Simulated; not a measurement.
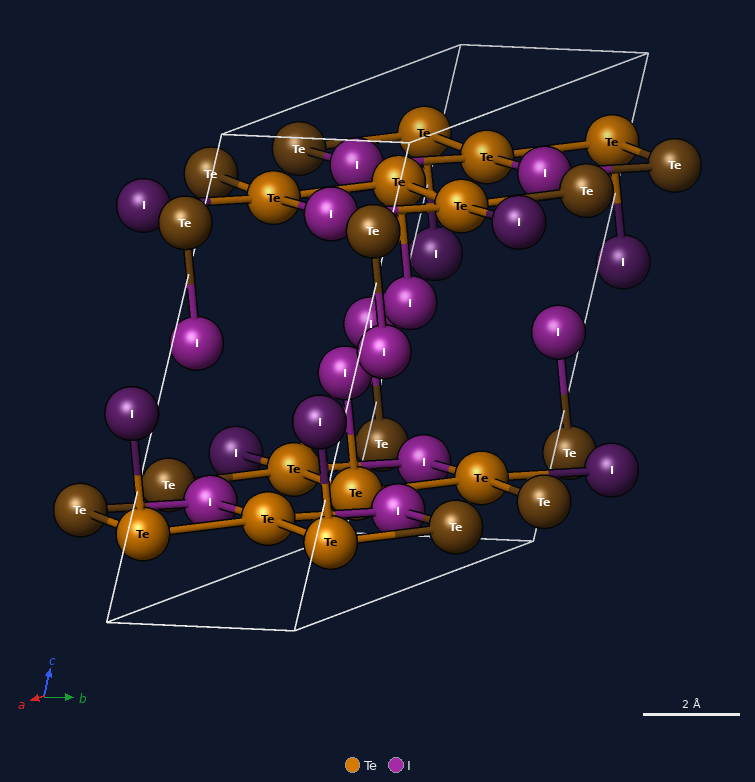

Fig. 1: The input geometry (ball-and-stick view of the cell 2 times as large as that of the calculation, set on its symmetry axes, seen slightly off an axis; neighbours outside the cell are drawn fainter). Near neighbours in the crystal (not all of them lie inside the picture): Te has 1 I at 2.74 Å and 2 Te at 2.91 Å; Te has 2 I at 3.13 Å and 2 Te at 2.91 Å; I has 2 Te at 3.13 Å; I has 1 Te at 2.74 Å.

Run report: TeI (charge −0.5), single-point calculation

System: TeI (8 atoms in the cell, total charge −0.5).
Method: DFT LDA, scalar-relativistic, plane waves, PAW, no spin polarisation.

The structure derives from an entry of the Crystallography Open Database. Figures and captions count atoms from 1; the log counts them from 0 in places.

### Log
```
Engine: dft, aarch64-unknown-linux-gnu
Pseudopotentials: kind: paw
Pseudopotential: Te, paw, valence charge 16, recommended cutoff 420 eV (normal), Te.paw
Pseudopotential: I, paw, valence charge 17, recommended cutoff 420 eV (normal), I.paw
Functional definition: SPW92
  exchange = slater_x
  correlation = pw_c
Crystal: 8 atoms, lattice volume = 303.765 Å³
Basis set: ecut = 420 eV, 5911 PW (Γ)
Bands: 80, of which v1, the nominal top of the filled ones, is band 66 counted from 1 (65 counted from 0)
Symmetry: 4 space group operations
Space group: C2/m (ITA 12), of the structure as read, at distance tolerance 6.7e-5 Å
k-points: 68 of 216
Non-local potential: Te, projectors of the file, l = 0: 2, l = 1: 2, l = 2: 2, l = 3: 2
Non-local potential: I, projectors of the file, l = 0: 2, l = 1: 2, l = 2: 2, l = 3: 2
PAW form: soft (Blöchl's): semilocal exchange-correlation on the pseudo side does not see the compensation charge
PAW frozen core: Te, regenerated for the run's functional, and the local potential with it (the file was generated under x = pbe(κ = 0.804, μ = 0.2195149727645171), c = pbe(β = 0.06672455060314922))
PAW frozen core: I, regenerated for the run's functional, and the local potential with it (the file was generated under x = pbe(κ = 0.804, μ = 0.2195149727645171), c = pbe(β = 0.06672455060314922))
PAW one-centre angular grid: Te, 590 points (default); XC on 64 Gauss nodes
PAW one-centre angular grid: I, 590 points (default); XC on 64 Gauss nodes
Initial density: superposition of atomic densities (neutral atoms scaled as one to the charged cell's electrons: chi_scale 0, normalization atom), corrected by the library's trained network
Initial wavefunctions: pseudopotential atomic-orbital guess
Functional: x = slater, c = lda
SCF iter   1: F=—  HF=-56729.080884 eV  |F-HF|=—  |Δ(HF+E_count)|=         —  Δρ=1.10e-2  dr2=3.13e-1  ethr=1.77e-3  ⟨swp⟩=9.0  Hψ=24133  notcnv=0  defer=97
preconditioner: auto → LDOS  [metal: Δε(μ)=0.014 eV  Ē_g=9.404 eV  σ=0.050 eV  W_gap=0.15  n_scr=70 (ndim 8)  ℏωp=15.4 eV  f_vac=0.060  D(μ)=3.64/eV (n_scr^D=10)  β→1.0]
SCF iter   2: F=—  HF=-56728.970053 eV  |F-HF|=—  |Δ(HF+E_count)|=   1.11e-1  Δρ=5.20e-3  dr2=7.52e-2  ethr=2.36e-4  ⟨swp⟩=3.0  Hψ=11536  notcnv=0  defer=531
SCF iter   3: F=—  HF=-56728.922260 eV  |F-HF|=—  |Δ(HF+E_count)|=   4.78e-2  Δρ=6.74e-4  dr2=1.84e-3  ethr=5.67e-5  ⟨swp⟩=2.1  Hψ=9825  notcnv=0  defer=531
SCF iter   4: F=—  HF=-56728.921763 eV  |F-HF|=—  |Δ(HF+E_count)|=   4.97e-4  Δρ=2.83e-4  dr2=3.14e-4  ethr=1.39e-6  ⟨swp⟩=2.0  Hψ=9431  notcnv=0  defer=531
SCF iter   5: F=—  HF=-56728.921678 eV  |F-HF|=—  |Δ(HF+E_count)|=   8.49e-5  Δρ=8.78e-5  dr2=2.98e-5  ethr=2.37e-7  ⟨swp⟩=2.0  Hψ=9432  notcnv=0  defer=531
SCF iter   6: F=—  HF=-56728.921792 eV  |F-HF|=—  |Δ(HF+E_count)|=   1.14e-4  Δρ=2.10e-5  dr2=1.75e-6  ethr=2.25e-8  ⟨swp⟩=2.0  Hψ=9430  notcnv=0  defer=531
SCF iter   7: F=—  HF=-56728.921792 eV  |F-HF|=—  |Δ(HF+E_count)|=   1.31e-7  Δρ=8.50e-6  dr2=2.80e-7  ethr=1.32e-9  ⟨swp⟩=2.0  Hψ=8587  notcnv=0  defer=531
SCF iter   8: F=-56728.921792 eV  HF=-56728.921792 eV  |F-HF|=1.46e-8  |Δ(HF+E_count)|=   5.54e-8  Δρ=2.46e-6  dr2=2.42e-8  ethr=7.55e-11  ⟨swp⟩=14.8  Hψ=29483  notcnv=0
SCF 1 converged in 8 iterations: F = -56728.921792 eV  dr2 = 2.42e-8
  greatest PAW one-centre occupation: 1.000 electrons in one spin orbital (limit 2), on the I atom at site 7 (counted from 0), in its partial waves of l = 2
SCF converged after 8 iterations
Free energy (F): -56728.921792 eV
Harris-Foulkes:  -56728.921792 eV  (|F-HF|=1.46e-8)
Internal energy: -56728.916683 eV  (E = F + TS)
E sigma→0 (E₀):  -56728.919237 eV
Entropy (-TS):   -0.005109 eV (-0.639 meV/atom)
Fermi energy:    7.469559 eV
--- Per-component energies (eV) ---
  E_band       = -2683.594948
  E_kinetic    = 1489.642396
  E_local      = -13778.492483  (includes V_loc(G=0)·N_el)
  E_nonlocal   = -1565.123042
  E_hartree    = 7653.874011
  E_xc         = -1008.349957
  E_vxc        = -938.529726  (∫ρ·V_xc dr)
  E_paw        = -36674.157127  (= ΣΔE_a)
  E_vpaw       = -3198.844070  (= ΣTr[D̂ρ^β])
  E_aug_tail   = -0.000478  (compensation charges beyond the density's cutoff)
  E_ewald      = -12852.149507
  E_core_change = 5.839505  (= ΣΔE_core)
  E_smearing   = -0.005109  (= −TS)
  E_closure    = -0.000000  (closes the sum)
  E_deformation_potential = -6.017815  (in the stress; not in F)
  Σ components = -56728.921792   (vs F -56728.921792, Δ=0.00e0)
--- Forces (eV/Å), atoms counted from 1 ---
  atom   1  Te    -0.29364100     0.00000000    -0.38865948
  atom   2  Te     0.29364100    -0.00000000     0.38865948
  atom   3  Te     0.05928823     0.00000000    -0.20757318
  atom   4  Te    -0.05928823    -0.00000000     0.20757318
  atom   5  I     -0.02031313    -0.00000000     0.10298087
  atom   6  I      0.02031313     0.00000000    -0.10298087
  atom   7  I      0.11086862    -0.00000000     0.30614612
  atom   8  I     -0.11086862     0.00000000    -0.30614612
  max |Σ_I F_I| component: 5.55e-17 eV/Å
--- Stress (GPa, compression-positive) ---
       -1.116484      -0.000000      -0.208801
       -0.000000       0.231055      -0.000000
       -0.208803      -0.000000      -1.005810
  P = ⅓ Tr σ = -0.6304 GPa (-6.304 kbar)
--- Band table (eV; the first three rows and the last of 68) ---
  k-point 0: bands = ["-38.2885", "-38.2885", "-38.1994", "-38.1993", "-38.1966", "-38.1965", "-38.1014", "-38.1014", "-38.1013", "-38.1012", "-38.0337", "-38.0332", "-38.0117", "-38.0116", "-37.9965", "-37.9963", "-37.9485", "-37.9484", "-37.9482", "-37.9481", "-30.9083", "-30.9078", "-30.8821", "-30.8820", "-30.8453", "-30.8451", "-30.7780", "-30.7779", "-30.7589", "-30.7589", "-30.5298", "-30.5297", "-30.5166", "-30.5165", "-30.2979", "-30.2972", "-30.2779", "-30.2779", "-30.2086", "-30.2081", "-7.2586", "-6.7889", "-6.1714", "-6.0052", "-5.3988", "-5.0084", "-3.2329", "-3.0436", "1.9387", "2.3034", "3.1663", "3.2745", "3.5027", "3.5355", "3.5618", "3.7459", "3.9074", "4.3743", "4.5407", "4.6545", "4.7306", "5.7439", "5.7705", "5.8815", "5.9362", "6.1259", "7.8356", "7.8930", "8.1262", "8.1531", "8.2289", "9.0153", "11.1275", "11.3314", "11.4749", "11.9334", "12.3073", "12.4272", "13.1751", "13.3248"]
  k-point 1: bands = ["-38.2885", "-38.2885", "-38.1994", "-38.1993", "-38.1966", "-38.1965", "-38.1014", "-38.1014", "-38.1013", "-38.1012", "-38.0337", "-38.0332", "-38.0117", "-38.0116", "-37.9965", "-37.9963", "-37.9485", "-37.9484", "-37.9482", "-37.9481", "-30.9083", "-30.9078", "-30.8821", "-30.8820", "-30.8453", "-30.8451", "-30.7780", "-30.7779", "-30.7589", "-30.7589", "-30.5298", "-30.5297", "-30.5166", "-30.5165", "-30.2979", "-30.2972", "-30.2779", "-30.2779", "-30.2086", "-30.2081", "-7.2357", "-6.8281", "-6.1830", "-5.9884", "-5.3674", "-5.0302", "-3.2474", "-3.0111", "1.7549", "2.3062", "3.1553", "3.3140", "3.4394", "3.5512", "3.6522", "3.8101", "4.0480", "4.1797", "4.5802", "4.8219", "4.9014", "5.4154", "5.8719", "5.8896", "5.9186", "6.2637", "7.7681", "7.8905", "7.9957", "8.1265", "8.2232", "8.8564", "11.1058", "11.3972", "11.5210", "11.9450", "12.3574", "12.5290", "13.2127", "13.2471"]
  k-point 2: bands = ["-38.2885", "-38.2885", "-38.1994", "-38.1993", "-38.1966", "-38.1965", "-38.1014", "-38.1014", "-38.1013", "-38.1013", "-38.0337", "-38.0332", "-38.0117", "-38.0117", "-37.9965", "-37.9963", "-37.9485", "-37.9484", "-37.9482", "-37.9481", "-30.9083", "-30.9078", "-30.8821", "-30.8820", "-30.8453", "-30.8451", "-30.7780", "-30.7779", "-30.7589", "-30.7589", "-30.5298", "-30.5297", "-30.5166", "-30.5165", "-30.2979", "-30.2972", "-30.2779", "-30.2779", "-30.2086", "-30.2081", "-7.1721", "-6.9231", "-6.1933", "-5.9701", "-5.2850", "-5.0915", "-3.2667", "-2.9555", "1.5134", "2.2184", "3.1354", "3.3093", "3.3811", "3.5806", "3.7948", "3.9316", "4.1186", "4.4580", "4.5128", "4.9262", "5.0088", "5.2961", "5.8519", "5.8814", "5.9401", "6.4121", "7.4907", "7.8843", "7.9146", "8.1275", "8.2115", "8.4216", "11.0877", "11.5225", "11.6215", "11.9262", "12.5049", "12.7244", "13.1560", "13.2993"]
  k-point 67: bands = ["-38.2883", "-38.2883", "-38.1995", "-38.1995", "-38.1966", "-38.1965", "-38.1014", "-38.1014", "-38.1010", "-38.1010", "-38.0337", "-38.0332", "-38.0119", "-38.0118", "-37.9962", "-37.9961", "-37.9483", "-37.9483", "-37.9480", "-37.9479", "-30.9091", "-30.9091", "-30.8814", "-30.8814", "-30.8456", "-30.8456", "-30.7666", "-30.7666", "-30.7555", "-30.7554", "-30.5304", "-30.5304", "-30.5300", "-30.5300", "-30.2979", "-30.2979", "-30.2777", "-30.2777", "-30.2060", "-30.2060", "-6.4534", "-6.3677", "-5.7881", "-5.5963", "-4.7408", "-4.7164", "-4.2145", "-4.2034", "1.3685", "1.5824", "1.7408", "1.8564", "2.4530", "2.7742", "3.4790", "3.7544", "3.9930", "4.2120", "4.3649", "4.5319", "4.9143", "5.0581", "5.1487", "5.2654", "5.5690", "5.7761", "7.8731", "8.0410", "8.2669", "8.3565", "8.7874", "8.9610", "10.6877", "10.9082", "12.0110", "12.3870", "12.7148", "13.3028", "13.5902", "13.6910"]
--- Bader charges: 8 sites ---
  site symbol  charge [e]  shift [e]
     0     Te      0.1787     0.0000
     1     Te      0.1787     0.0000
     2     Te      0.1273     0.0000
     3     Te      0.1273     0.0000
     4      I     -0.3491     0.0000
     5      I     -0.3491     0.0000
     6      I     -0.2069     0.0000
     7      I     -0.2069     0.0000
  estimated error of the sums over rays = 3.6e-4 e
```

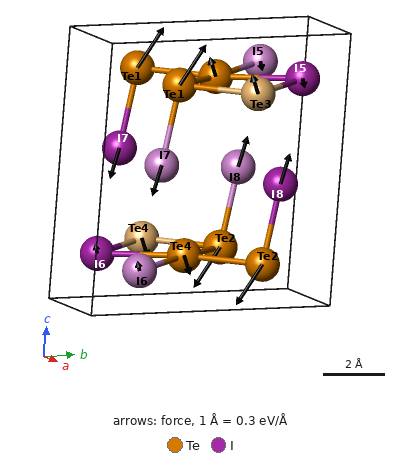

Fig. 2: Forces on the atoms as black arrows (ball-and-stick view of the cell of the calculation, seen slightly off an axis; neighbours outside the cell are drawn fainter; atoms are numbered from 1 in the order of the input). The largest act on Te1, Te2 (0.49 eV/Å); I7, I8 (0.33 eV/Å); Te3, Te4 (0.22 eV/Å). The geometry is not a stationary point of this energy.

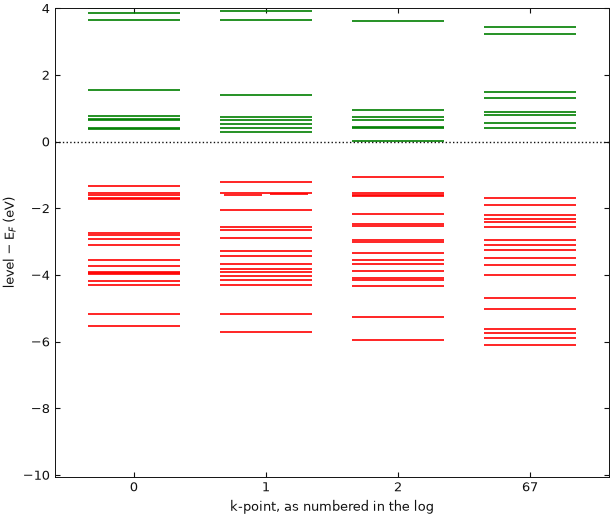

Fig. 3: Kohn–Sham levels near the Fermi level (dotted) at the few k-points that the log prints; levels within 0.02 eV of each other stand side by side. The system is metallic on the full mesh.

The run was set up as follows.

### Input
```yaml
crystal:
  lattice:
    - [0.0, -4.182, 0.0]
    - [-7.6915, -2.091, 0.0]
    - [-0.2893346625, -2.091, -9.4437253939]
  atoms:
    - { symbol: Te, position: [0.92917, 0.30983, 0.83183] }
    - { symbol: Te, position: [0.07083, 0.69017, 0.16817] }
    - { symbol: Te, position: [0.30659, 0.57274, 0.81408] }
    - { symbol: Te, position: [0.69341, 0.42726, 0.18592] }
    - { symbol: I, position: [0.65374, 0.87503, 0.81749] }
    - { symbol: I, position: [0.34626, 0.12497, 0.18251] }
    - { symbol: I, position: [0.11073, 0.22693, 0.55161] }
    - { symbol: I, position: [0.88927, 0.77307, 0.44839] }
total_charge: -0.5
basis:
  ecutwfc: 420
  fft_grid_basis: typed
kpoints:
  mp_grid: { grid: [6, 6, 6] }
hamiltonian:
  xc: lda
  pseudopotentials: { kind: paw }
scf:
  occupations: { method: gaussian, width: 0.05 }
output:
  forces: true
  stress: true
  eigenvalues: true
  bader: true
  write_density: true
  volumetric_format: npy
```

Run as:
```bash
dft run input.yaml --threads 2 --pin off --max-ram 4096MiB --backend cpu --events-out ev --progress --plain --runs-dir out
```

### Key numbers

| quantity | value |
| --- | --- |
| outcome | converged |
| space group (tolerance 0.01 Å) | C2/m (12) |
| electrons treated | 132.500 |
| free energy | −56728.9218 eV |
| Fermi energy | 7.470 eV |
| gap on the k-point mesh | none (metallic) |
| pressure | −0.63 GPa |
| largest force (length of the vector) | 0.487 eV/Å |
| hardware | 2 threads of Arm Neoverse N1, 98 GiB of memory available, shared host |
| wall time | 2 min (CPU time 4 min) |
| peak memory | 1.3 GiB |
